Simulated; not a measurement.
# How the atoms of YB₆ vibrate

YB₆ (space group Pm3̄m, No. 221). Drawn are three of the zone-centre modes. The arrows give direction and relative size of each atom's displacement. Modes computed with PBEsol by linear response (a plane-wave cutoff of 420 eV and 10 × 10 × 10 k-points), at the computed lattice constants.

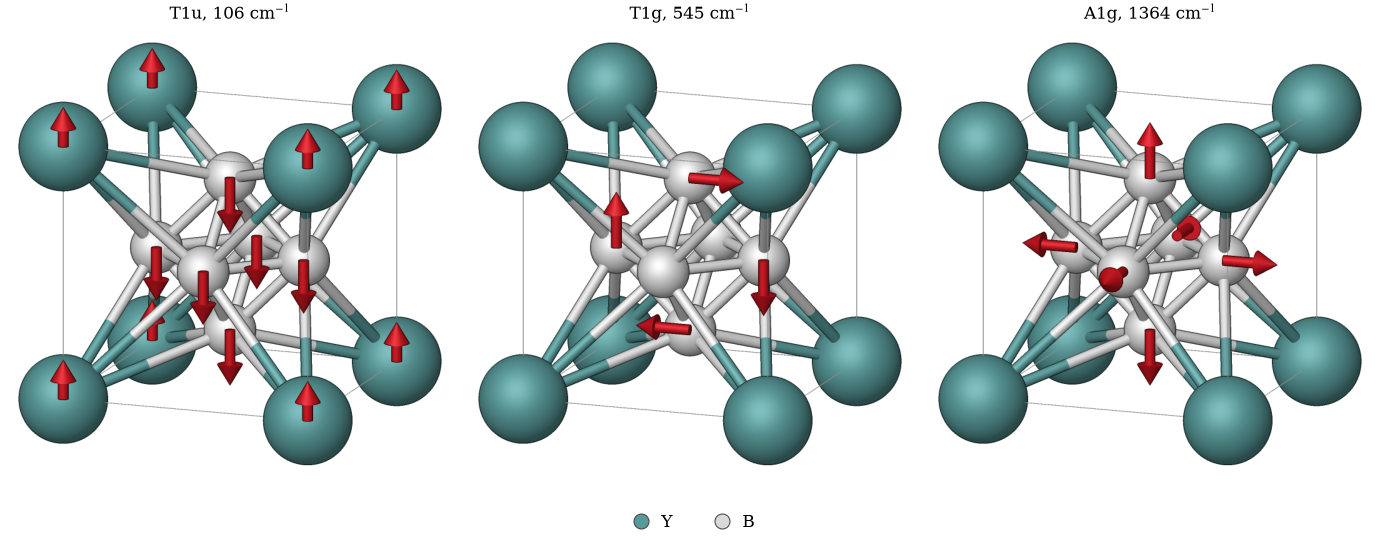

The T1u mode at 106 cm⁻¹ is threefold, so the motion can also point elsewhere; in it B has 58 % of the kinetic energy. The T1g mode at 545 cm⁻¹ is threefold, so the motion can also point elsewhere; in it the Y atom stays at rest and the B atoms move. The A1g mode at 1364 cm⁻¹: only B atoms move.

Away from the zone centre this structure has imaginary frequencies with PBEsol, so it isn't stable at this level.

Run time: 29 s on 4 threads of Arm Neoverse V2, shared host (DFPT phonons, PBEsol, YB6, 7 atoms, k-mesh 10×10×10, cutoff 420 eV).
